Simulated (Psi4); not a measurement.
# M06-L/pcseg-3 (density fitting, sweep point 4) run of C3H2O (2-cyclopropen-1-one)

What is the vertical electron affinity of C3H2O (2-cyclopropen-1-one) at M06-L/pcseg-3 (density fitting, sweep point 4)? The job is set up through a Python script.

The results are computed with Psi4 1.11.

**Experimental background.**

Millimetre and submillimetre rotational spectroscopy of the gas gives, for the main isotopolog in its ground vibrational state, A₀ = 32040.6859 ± 0.0005 MHz and B₀ = 7825.00076 ± 0.00005 MHz [1]. These constants, like those below, refer to Watson's S reduction, and the uncertainties are one standard deviation [1].

Millimetre spectra of samples with natural isotopic composition give B₀ = 7816.5529 ± 0.0002 MHz with ¹³C at the carbonyl carbon, 7709.4761 ± 0.0001 MHz with ¹³C at one of the CH carbons, and 7344.8771 ± 0.0003 MHz with ¹⁸O [1]. For deuterium-enriched samples, A₀, B₀ and C₀ are 28049.092 ± 0.003, 7510.3156 ± 0.0001 and 5916.1823 ± 0.0001 MHz for the singly deuterated species, and 24535.524 ± 0.001, 7254.9417 ± 0.0001 and 5591.7853 ± 0.0001 MHz for the doubly deuterated one [1].

All these constants are averaged over zero-point vibration. For the main isotopolog, the equilibrium geometry given below implies static A and B values roughly half a per cent above the measured ones, a shift that far exceeds the experimental uncertainties.

A structure fit to the rotational constants of six isotopologs, with vibrational corrections calculated by all-electron MP2, gives semi-empirical equilibrium bond lengths of 120.05 ± 0.12 pm for C=O, 142.87 ± 0.10 pm for C–C, 134.468 ± 0.004 pm for C=C and 107.85 ± 0.02 pm for C–H [1]. The ring angle at the carbonyl carbon is 56.14 ± 0.04°, and the angle between the C–C and C–H bonds at a CH carbon is 153.73 ± 0.03° [1].

This geometry can be compared directly with an optimised structure, but it is not purely experimental, and the standard deviations of the fit may not cover errors in the calculated corrections. The C=O and C–C lengths are the least certain of the four, probably because the carbonyl carbon lies near the centre of mass: ¹³C substitution there lowers B₀ by only 8.448 MHz.

The dipole moment, quoted from earlier work, is 4.39 D and lies along the a axis, which coincides with the CO bond [1].

Sources

[1] "Rotational spectroscopy of isotopic cyclopropenone, $c$-H$_2$C$_3$O, and determination of its equilibrium structure" (2021, arXiv:2102.03570)

This is context; the session makes no direct comparison.

## 1. The molecule

C3H2O has 6 atoms, charge 0, and is taken as a singlet. As SMILES, `O=c1cc1`. Geometry: relaxed at GFN2-xTB.

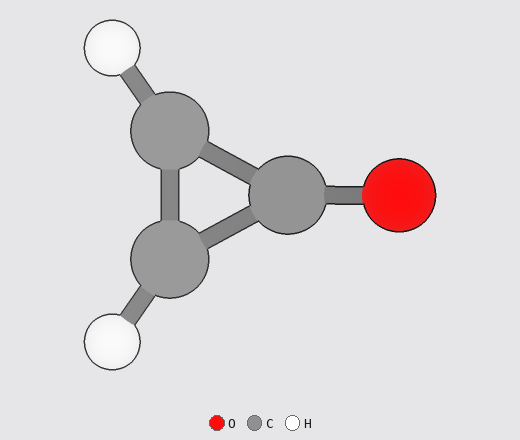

The structure, seen from a chosen angle (oxygen red, carbon grey, hydrogen white).

## 2. A single-point energy at M06-L/pcseg-3 (density fitting, sweep point 4)

Contents of job.py:

```python
import psi4

psi4.set_memory('1600 MB')
psi4.set_num_threads(1)
psi4.set_output_file('run.log', False)

geom = psi4.geometry("""
0 1
O     -0.019610    -1.852770     0.848070
C     -0.007630    -0.771420     0.353250
C      0.593690     0.234860    -0.467590
C     -0.585820     0.517640     0.123230
H      1.362040     0.611780    -1.105630
H     -1.342660     1.259910     0.248680
symmetry c1
""")

options = {'basis': 'pcseg-3', 'puream': True, 'scf_type': 'df', 'dft_radial_points': 99, 'dft_spherical_points': 590}
psi4.set_options(options)

E, wfn = psi4.energy("M06-L", return_wfn=True)
print(f'total energy {E:.8f} hartree = {E * 27.211386:.5f} eV')
```

The run is started by

```console
python job.py
```

run.log:

```text
[...]
  Running in c1 symmetry.
[...]
  Nuclear repulsion =   96.028732675508309
[...]
  Multiplicity = 1
[...]
  Nalpha       = 14
  Nbeta        = 14
[...]
    Number of basis functions: 306
[...]
   @DF-RKS iter   1:  -190.41674539559403   -1.78408e-01   2.64101e-03 DIIS/ADIIS
[...]
   @DF-RKS iter   9:  -190.71584923218708   -3.63635e-07   4.50113e-07 DIIS
[...]
    Orbital Energies [Eh]
    ---------------------
    Doubly Occupied:
       1A    -18.945643     2A    -10.149999     3A    -10.107191
       4A    -10.106569     5A     -1.012164     6A     -0.877922
       7A     -0.573763     8A     -0.551801     9A     -0.435263
      10A     -0.404913    11A     -0.389129    12A     -0.353001
      13A     -0.280413    14A     -0.208929
[...]
  @DF-RKS Final Energy:  -190.71584923218708
   => Energetics <=
    Nuclear Repulsion Energy =             96.0287326755083086
    One-Electron Energy =                -448.0117847591849909
    Two-Electron Energy =                 186.8635645884566543
    DFT Exchange-Correlation Energy =     -25.5963617369670544
    Empirical Dispersion Energy =           0.0000000000000000
    VV10 Nonlocal Energy =                  0.0000000000000000
    Total Energy =                       -190.7158492321870824
[...]
 Multipole Moments:
 ------------------------------------------------------------------------------------
     Multipole            Electronic (a.u.)      Nuclear  (a.u.)        Total (a.u.)
 ------------------------------------------------------------------------------------
 L = 1.  Multiply by 2.5417464519 to convert [e a0] to [Debye]
 Dipole X            :         -0.0132131            0.0282103            0.0149972
 Dipole Y            :         -1.3086005            2.7193920            1.4107915
 Dipole Z            :          0.5992302           -1.2450438           -0.6458137
 Magnitude           :                                                    1.5516549
[...]
```

Standard output:

```text
total energy -190.71584923 hartree = -5189.64259 eV
```

Run time: 2.8 min. Hardware: 1 thread of Intel Xeon Platinum 8259CL at 2.50GHz (Skylake/Cascade Lake), shared host; peak memory 1.3 GiB.

## 3. The doublet anion, same level

Contents of c3h2o.py:

```python
import psi4

psi4.set_memory('1600 MB')
psi4.set_num_threads(1)
psi4.set_output_file('psi4.out', False)

molecule = psi4.geometry("""
-1 2
O     -0.019610    -1.852770     0.848070
C     -0.007630    -0.771420     0.353250
C      0.593690     0.234860    -0.467590
C     -0.585820     0.517640     0.123230
H      1.362040     0.611780    -1.105630
H     -1.342660     1.259910     0.248680
symmetry c1
""")

options = {'basis': 'pcseg-3', 'reference': 'uks', 'puream': True, 'scf_type': 'df', 'dft_radial_points': 99, 'dft_spherical_points': 590, 'maxiter': 150}
psi4.set_options(options)

result, w = psi4.energy('m06-l', molecule=molecule, return_wfn=True)
print('E =', round(result, 9))
```

The run is started by

```console
python c3h2o.py
```

psi4.out:

```text
[...]
  Running in c1 symmetry.
[...]
  Nuclear repulsion =   96.028732675508309
[...]
  Multiplicity = 2
[...]
  Nalpha       = 15
  Nbeta        = 14
[...]
    Number of basis functions: 306
[...]
   @DF-UKS iter   1:  -190.09252129613841    1.45816e-01   3.48039e-03 ADIIS/DIIS
[...]
   @DF-UKS iter  12:  -190.67669732137298   -1.40751e-07   5.95023e-07 DIIS
[...]
   @S^2 Observed:                7.578919968E-01
[...]
    Orbital Energies [Eh]
    ---------------------
    Alpha Occupied:
       1A    -18.731245     2A     -9.917177     3A     -9.829851
       4A     -9.829221     5A     -0.798578     6A     -0.624980
       7A     -0.332673     8A     -0.307312     9A     -0.221704
      10A     -0.177609    11A     -0.162151    12A     -0.108052
      13A     -0.059937    14A      0.014697    15A      0.136894
    Alpha Virtual:
      16A      0.171457    17A      0.173481    18A      0.209677
      19A      0.216410    20A      0.242613    21A      0.247752
      22A      0.249033    23A      0.271317    24A      0.274776
      25A      0.279239    26A      0.283067    27A      0.300861
[...]
  @DF-UKS Final Energy:  -190.67669732137298
   => Energetics <=
    Nuclear Repulsion Energy =             96.0287326755083086
    One-Electron Energy =                -454.6510716502607465
    Two-Electron Energy =                 193.7812443774863596
    DFT Exchange-Correlation Energy =     -25.8356027241069093
    Empirical Dispersion Energy =           0.0000000000000000
    VV10 Nonlocal Energy =                  0.0000000000000000
    Total Energy =                       -190.6766973213729841
[...]
 Multipole Moments:
 ------------------------------------------------------------------------------------
     Multipole            Electronic (a.u.)      Nuclear  (a.u.)        Total (a.u.)
 ------------------------------------------------------------------------------------
 L = 1.  Multiply by 2.5417464519 to convert [e a0] to [Debye]
 Dipole X            :         -0.0258408            0.0282103            0.0023695
 Dipole Y            :         -2.5710278            2.7193920            0.1483642
 Dipole Z            :          1.1763651           -1.2450438           -0.0686788
 Magnitude           :                                                    0.1635063
[...]
```

The script printed:

```text
E = -190.676697321
```

Run time: 5.7 min. Hardware: 1 thread of Intel Xeon Platinum 8259CL at 2.50GHz (Skylake/Cascade Lake), shared host; peak memory 1.3 GiB.

## 4. What came out

At M06-L/pcseg-3 (density fitting, sweep point 4):

| quantity | value |
| --- | --- |
| singlet C3H2O: total energy | -190.71585 Eh |
| singlet C3H2O: dipole moment | 3.94 D |
| singlet C3H2O: HOMO energy | -5.69 eV |
| singlet C3H2O: LUMO energy | -1.92 eV |
| singlet C3H2O: HOMO–LUMO gap | 3.77 eV |
| doublet anion: total energy | -190.67670 Eh |
| doublet anion: HOMO energy (highest over α and β) | 3.73 eV |
| doublet anion: LUMO energy (lowest over α and β) | 4.67 eV |
| doublet anion: ⟨S²⟩ | 0.758 |
| vertical electron affinity (to the doublet anion) | -1.065 eV |

**Reading.** The anion lies 1.07 eV (103 kJ/mol) above the neutral: the electron isn't bound at this level, and such a value depends on the basis. Without diffuse functions anions come out too high. The HOMO (doublet anion) lies at positive energy, 3.73 eV, as semi-local functionals often give for anions; only total energies tell whether the electron is bound.
